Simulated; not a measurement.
# Electron bands of NaNbO₃

NaNbO₃ (space group Pm3̄m, No. 221), a = 3.906 Å. The bands below were taken from an LDA calculation by the program (a plane-wave cutoff of 420 eV and 6 × 6 × 6 k-points). Dots are the computed points. Zero is the top of the valence band.

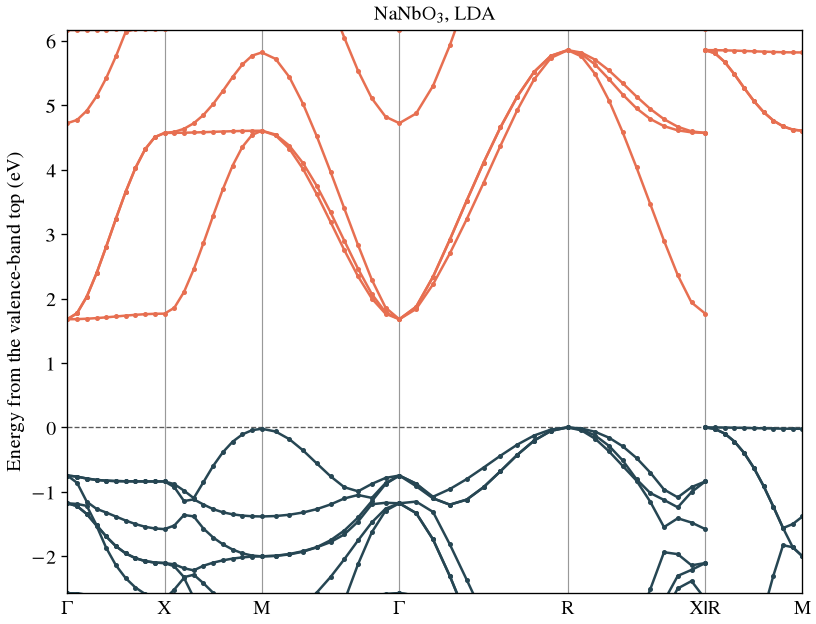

**Where on the path is the highest filled state?** At R.

**Where does the lowest empty state lie?** At Γ.

**Is the gap on this path direct, and how large is it?** Indirect, 1.68 eV; the smallest vertical gap is 2.43 eV.

LDA as a rule gives too small a gap, so the measured one is probably larger.

Cost of the run (SCF and bands, LDA, NaNbO3, 5 atoms, k-mesh 6×6×6, cutoff 420 eV): 17 s of wall time on 1 × NVIDIA H100 80GB HBM3 (shared by up to 6 runs) with 3 threads of AMD EPYC 7R13 (Zen 3), shared host.
